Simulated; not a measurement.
# Charge states of O_i in TiO₂

An O interstitial, placed in a void with 4 neighbours (O_i) in TiO₂ (I4₁/amd), in a supercell of 96 atoms. The energies are r²SCAN results of an electronic-structure code. Zero on the horizontal axis is the valence edge.

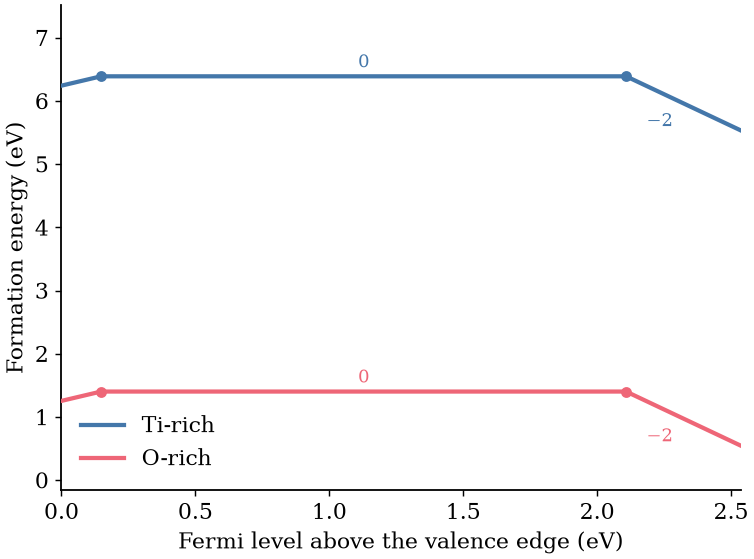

From the valence edge to the conduction edge the lowest charge state goes +1 → 0 → −2. The transition levels are ε(+1/0) = 0.15 eV and ε(0/−2) = 2.11 eV, counted from the valence edge. −1 is never the lowest state: the defect goes from 0 straight to −2, which is called negative-U behaviour. ε(+1/0) lies so close to a band edge that a cell of 96 atoms can't tell it from a shallow level. Going from Ti-rich to O-rich conditions lowers all formation energies by 4.99 eV and leaves the transition levels where they are. Each limit is set by that element alone; where another compound of these elements is stable, the true range is narrower. Charge states from +1 to −2 were run. Only this site was run; in some charge states another one may be lower. Charged states carry corrections for the periodic images and the potential's zero, of up to 0.15 eV. The gap is 2.54 eV in r²SCAN, as a rule still less than the measured one.

Unless a measurement is named, the values are calculated.

Wall times in the study that this comes from, which may hold more runs than are used here, on shared hosts:

| run | level | formula | atoms | charge | k-mesh | cutoff | hardware | runs | wall time |
| --- | --- | --- | --- | --- | --- | --- | --- | --- | --- |
| relaxation of atoms | r2SCAN | Ti32O65 | 97 | -2 to 0 | 1×1×1 | 500 eV | 1 × NVIDIA H100 80GB HBM3 with 10 threads of AMD EPYC 7R13 (Zen 3) | 2 | 14 to 17 s each |
| relaxation of atoms | r2SCAN, spin-polarised | Ti32O65 | 97 | -2 to +1 | 1×1×1 | 500 eV | 1 × NVIDIA H100 80GB HBM3 with 10 threads of AMD EPYC 7R13 (Zen 3) | 4 | 22 to 39 s each |
| relaxation of atoms | r2SCAN | TiO2 | 24 | 0 | 2×2×1 | 500 eV | 10 threads of AMD EPYC 7R13 (Zen 3) | 1 | 3.5 s |
| SCF and bands | r2SCAN | TiO2 | 6 | 0 | 10×10×10 | 500 eV | 10 threads of AMD EPYC 7R13 (Zen 3) | 2 | 3.8 to 3.9 s each |
| SCF, from a saved state | r2SCAN | Ti32O65 | 97 | -2 to 0 | 2×2×2 | 500 eV | 1 × NVIDIA H100 80GB HBM3 with 10 threads of AMD EPYC 7R13 (Zen 3) | 6 | 4 to 8.8 s each |
| SCF and fields at the nuclei, from a saved state | r2SCAN, spin-polarised | Ti32O65 | 97 | -2 to +1 | 2×2×2 | 500 eV | 1 × NVIDIA H100 80GB HBM3 with 10 threads of AMD EPYC 7R13 (Zen 3) | 4 | 20 s each |
| SCF | r2SCAN | TiO2 | 24 | 0 | 4×4×2 | 500 eV | 10 threads of AMD EPYC 7R13 (Zen 3) | 1 | 1.9 s |
| place-levels (post-processing) | r2SCAN | Ti32O65 | 97 | 0 | – | – | 10 threads of AMD EPYC 7R13 (Zen 3) | 1 | 0.63 s |

Each time is that of one step. Some steps read the files of earlier runs, which need not all be listed here.
